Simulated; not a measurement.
# Lu4SiF: one candidate of a structure search, part 2 of 2

Where does this trial cell of Lu4SiF go when cell and atoms are let free?

DFT PBE, scalar-relativistic, plane waves, PAW. The steps go on from the part before.

## 4. Full relaxation

The end of the coarse run is made exact in the group found at a tolerance of 0.06 Å and reduced to its primitive cell.

Input file input.yaml:

```yaml
crystal:
  lattice:
    - [5.1277993526, 0.0, 0.0]
    - [0.0, 5.1277993526, 0.0]
    - [0.0, 0.0, 8.8174543573]
  atoms:
    - { symbol: Lu, position: [0.5, 0.5, 0.8027689278] }
    - { symbol: Lu, position: [0.5, 0.5, 0.1972310722] }
    - { symbol: Lu, position: [0.5, 0.0, 0.5] }
    - { symbol: Lu, position: [0.0, 0.5, 0.5] }
    - { symbol: Si, position: [0.5, 0.5, 0.5] }
    - { symbol: F, position: [0.0, 0.0, 0.0] }
basis:
  ecutwfc: 420
kpoints:
  mp_grid: { grid: [8, 8, 4] }
hamiltonian:
  xc: pbe
scf:
  occupations: { method: gaussian, width: 0.1 }
output:
  forces: true
  stress: true
  eigenvalues: true
  write_density: true
  write_potential: true
  elf: true
  volumetric_format: npy
relax:
  adjacent_minimum: "off"
  f_tol: 0.01
  max_steps: 80
  cell: { stress_tol: 0.05 }
```

Command:

```console
> dft run input.yaml --threads 1 --pin off --max-ram 2560MiB --backend cpu --events-out ev --progress --plain --runs-dir out
```

The log of the run, shortened:

```text
Warning: RAYON_NUM_THREADS=1 ignored (pool sized by the plan → 1); use --threads N
[...]
Pseudopotentials: kind: paw
Pseudopotential: Lu, paw, valence charge 25, recommended cutoff 420 eV (normal), Lu.paw
Pseudopotential: Si, paw, valence charge 4, recommended cutoff 420 eV (normal), Si.paw
Pseudopotential: F, paw, valence charge 7, recommended cutoff 420 eV (normal), F.paw
Functional definition: PBE
[...]
Crystal: 6 atoms, lattice volume = 231.849 Å³
Basis set: ecut = 420 eV, 4501 PW (Γ), exchange–correlation on 72×72×120 points (8 copies of the dense FFT grid, shifted against one another)
Bands: 67, of which v1, the nominal top of the filled ones, is band 56 counted from 1 (55 counted from 0)
Symmetry: 16 space group operations
Space group: P4/mmm (ITA 123), of the structure as read, at distance tolerance 6.1e-5 Å
k-points: 45 of 256
[...]
--- Stress (GPa, compression-positive) ---
       -0.006611       0.000000       0.000000
        0.000000      -0.006611       0.000000
        0.000000       0.000000      -0.001746
  P = ⅓ Tr σ = -0.0050 GPa (-0.050 kbar)
--- Band table (eV; the first three rows and the last of 45) ---
[...]
--- Relaxed structure (4 steps of the walk, 3 accepted, 1 SCFs on fresh bases) ---
  F+E_penalty+E_count = -60368.47054788 eV   max|allowed force component| = 6.510e-4 eV/Å   (the final SCF, on the basis selected at the relaxed cell)
  cell:  # Å, volume = 232.8110 Å³
    - [5.125499076551649, 2.0094618538754692e-35, 0.0]
    - [4.0189237077509384e-35, 5.125499076551649, 0.0]
    - [0.0, 0.0, 8.861987059740775]
  atoms:
    - { symbol: Lu, position: [0.5, 0.5, 0.8026722300264437] }
    - { symbol: Lu, position: [0.5, 0.5, 0.19732776997355603] }
    - { symbol: Lu, position: [0.5, 6.571533401845405e-38, 0.5] }
    - { symbol: Lu, position: [-2.625556833574521e-36, 0.5, 0.5] }
    - { symbol: Si, position: [0.5, 0.5, 0.5] }
    - { symbol: F, position: [5.076891618821047e-36, -4.844595554383721e-37, 0.0] }
```

Run time: 3.1 min. Hardware: 1 thread of Intel Xeon 6975P-C (Granite Rapids), shared host; peak memory 0.83 GiB.

Relaxation path:

```
step  energy from step 1 (eV/cell)  largest force component (eV/Å)  pressure (GPa)  volume (Å³)
   1                        0.0000                          0.0414            0.10       231.85
   2                        0.0000                          0.0696            0.01       233.03
   3                        0.0035                          0.1710           -0.19       233.69
   4                       -0.0008                          0.0007           -0.01       232.81
   5                       -0.0014                          0.0007            0.00       232.81
```

Step 1 is the start. Step 5 repeats the geometry before it on a plane-wave basis chosen anew for that cell, so its energy need not be comparable with the rows above. Step 3 was tried and not accepted.

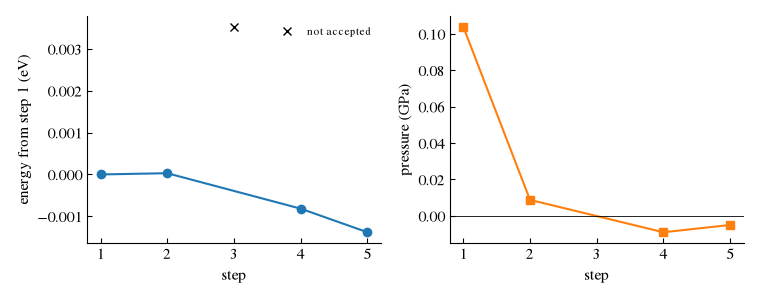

Energy and pressure along the relaxation.

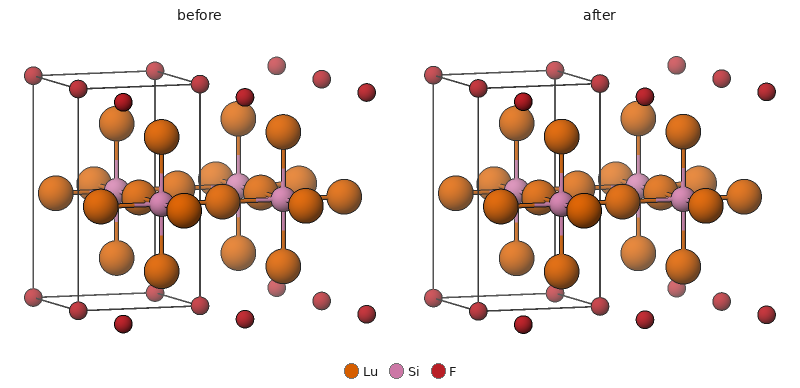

Before and after, at one scale. The change is too small to see at this scale.

|  | before | after | change |
| --- | --- | --- | --- |
| a (Å) | 5.128 | 5.125 | 0.0 % |
| b (Å) | 5.128 | 5.125 | 0.0 % |
| c (Å) | 8.817 | 8.862 | +0.5 % |
| volume (Å³/atom) | 38.64 | 38.80 | +0.4 % |
| shortest distance (Å) | 2.564 | 2.563 | 0.0 % |
| space group (0.01 Å) | P4/mmm | P4/mmm | same |

Forces and stress were held to the start's 16 operations: a distortion of lower symmetry was not tested.

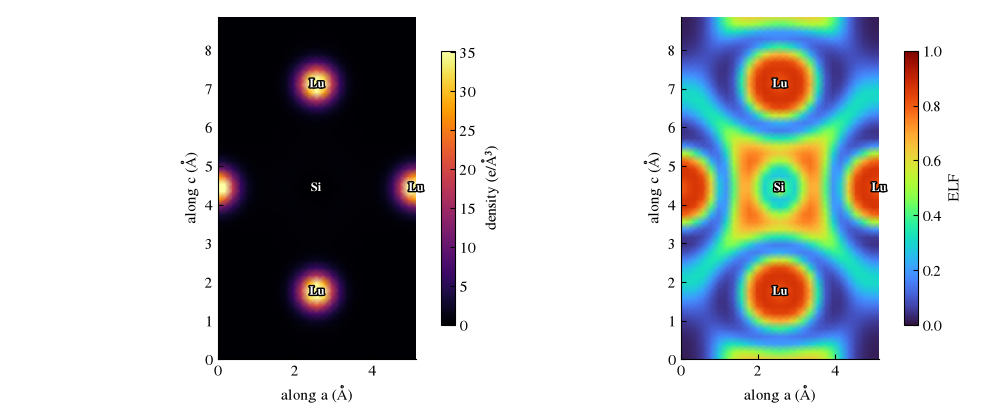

Density (left) and ELF (right) in a lattice plane of the grid's cell (edges 5.13 and 8.86 Å, at 0.500 of the third edge), which holds Lu and Si. Only atoms in the plane are labelled; the density scale stops at 35.19 e/Å³. Both are smooth fields of the valence electrons: close to the nuclei they are not physical.

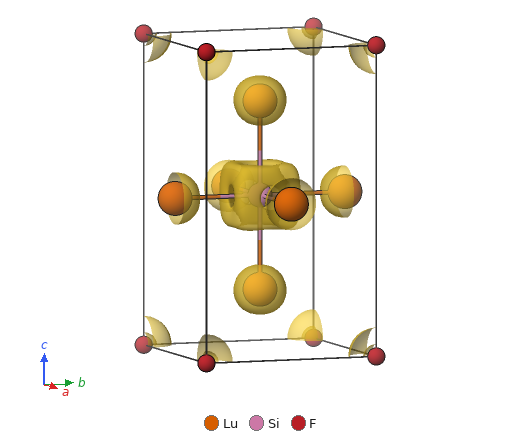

Surface of ELF = 0.74, drawn in one cell.

Maxima of ELF outside the ion cores: 0.82 in the shell around F, 0.6 Å from F; 0.80 beside Si, off the lines to its neighbours, 1.0 Å from Si; 0.72 between the atoms, 2.6 Å from Lu.

## 5. A further run, with the input changed

Input file input.yaml:

```yaml
crystal:
  lattice:
    - [5.1254990766, 0.0, 0.0]
    - [0.0, 5.1254990766, 0.0]
    - [0.0, 0.0, 8.8619870597]
  atoms:
    - { symbol: Lu, position: [0.5, 0.5, 0.80267223] }
    - { symbol: Lu, position: [0.5, 0.5, 0.19732777] }
    - { symbol: Lu, position: [0.5, 0.0, 0.5] }
    - { symbol: Lu, position: [0.0, 0.5, 0.5] }
    - { symbol: Si, position: [0.5, 0.5, 0.5] }
    - { symbol: F, position: [0.0, 0.0, 0.0] }
basis:
  ecutwfc: 420
  ecutrho_ratio: 1
kpoints:
  mp_grid: { grid: [8, 8, 4] }
hamiltonian:
  xc: pbe
scf:
  occupations: { method: gaussian, width: 0.1 }
  max_iter: 60
output:
  forces: true
  eigenvalues: true
  stress: true
```

Command:

```console
> dft run input.yaml --threads 1 --pin off --max-ram 2560MiB --backend cpu --events-out ev --progress --plain --runs-dir out
```

The log of the run, shortened:

```text
Warning: basis.ecutrho_ratio = 1 (ecutrho = 420 eV) is below the records' recommended 1680 eV
settings of this run that can trade accuracy for cost: basis.ecutrho_ratio < 4. Do not mix this run's numbers with those of runs without the same settings; the input reference describes each key
Warning: RAYON_NUM_THREADS=1 ignored (pool sized by the plan → 1); use --threads N
[...]
Pseudopotentials: kind: paw
Pseudopotential: Lu, paw, valence charge 25, recommended cutoff 420 eV (normal), Lu.paw
Pseudopotential: Si, paw, valence charge 4, recommended cutoff 420 eV (normal), Si.paw
Pseudopotential: F, paw, valence charge 7, recommended cutoff 420 eV (normal), F.paw
Functional definition: PBE
[...]
Crystal: 6 atoms, lattice volume = 232.811 Å³
Basis set: ecut = 420 eV, 4525 PW (Γ), exchange–correlation on 60×60×96 points (8 copies of the dense FFT grid, shifted against one another)
[...]
SCF converged after 12 iterations
Free energy (F): -60370.495979 eV
[...]
E sigma→0 (E₀):  -60370.471967 eV
Entropy (-TS):   -0.048024 eV (-8.004 meV/atom)
Fermi energy:    6.349305 eV
[...]
--- Forces (eV/Å), atoms counted from 1 ---
  atom   1  Lu     0.00000000     0.00000000     0.04178326
  atom   2  Lu     0.00000000     0.00000000    -0.04178326
  atom   3  Lu     0.00000000     0.00000000     0.00000000
  atom   4  Lu    -0.00000000     0.00000000     0.00000000
  atom   5  Si     0.00000000     0.00000000     0.00000000
  atom   6  F     -0.00000000     0.00000000     0.00000000
[...]
--- Stress (GPa, compression-positive) ---
        5.313402       0.000000       0.000000
        0.000000       5.313402       0.000000
        0.000000       0.000000       5.559094
  P = ⅓ Tr σ = 5.3953 GPa (53.953 kbar)
--- Band table (eV; the first three rows and the last of 45) ---
[...]
settings of this run that can trade accuracy for cost: basis.ecutrho_ratio < 4. Do not mix this run's numbers with those of runs without the same settings; the input reference describes each key
```

Wall time 49 s (1 thread of Intel Xeon 6975P-C (Granite Rapids), shared host); peak memory 0.83 GiB.

## 6. Can this result be trusted?

The program finished normally, with warnings (cutoff below recommended). Its log warns: «basis.ecutrho_ratio = 1 (ecutrho = 420 eV) is below the records' recommended 1680 eV»

The suspect setting: basis.ecutrho_ratio is 1. The density cutoff must be at least four times the energy cutoff of the waves.

The way back: delete basis.ecutrho_ratio (the default then holds).

```csv
run,ending,energy change,pressure (GPa),gap (eV),force (eV/Å),cycles,time
step 4,converged,0,0.0,0.00,0.00,-,3.1 min
altered,converged,-337.6 meV/atom,5.4,0.00,0.04,12,49 s
```

Changing the numerical grids moves the energy by -337.6 meV/atom, and the pressure goes from 0.0 to 5.4 GPa and the largest force goes from 0.00 to 0.04 eV/Å. The log warns that the cutoff is under what these potentials recommend, so the shift holds truncation error.

## 7. Outcome

The summary covers parts 1 to 2. Changes of volume or cell count from the first structure of part 1.

| quantity | value |
| --- | --- |
| symmetry at the end (tolerance 0.05 Å) | space group P4/mmm (No. 123) |
| conventional cell | a = 5.125 Å, b = 5.125 Å, c = 8.862 Å, α = 90.00°, β = 90.00°, γ = 90.00° |
| volume | 38.80 Å³/atom |
| energy over the elements (uncorrected; H, N, O, F and Cl as molecules) | +0.44 eV/atom |
| gap on the mesh | none (metal) |

What this shows: The space group P4/mmm (No. 123) is kept, and the volume per atom grows by 99.9 % from the first guess. With a positive formation energy it can't be a ground state. No finished test with a distortion of lower symmetry is shown, so the end may be a saddle point. The runs treat Lu without spin-orbit coupling. Spin polarisation is off in the runs that give these values; a magnetic solution could lie lower.
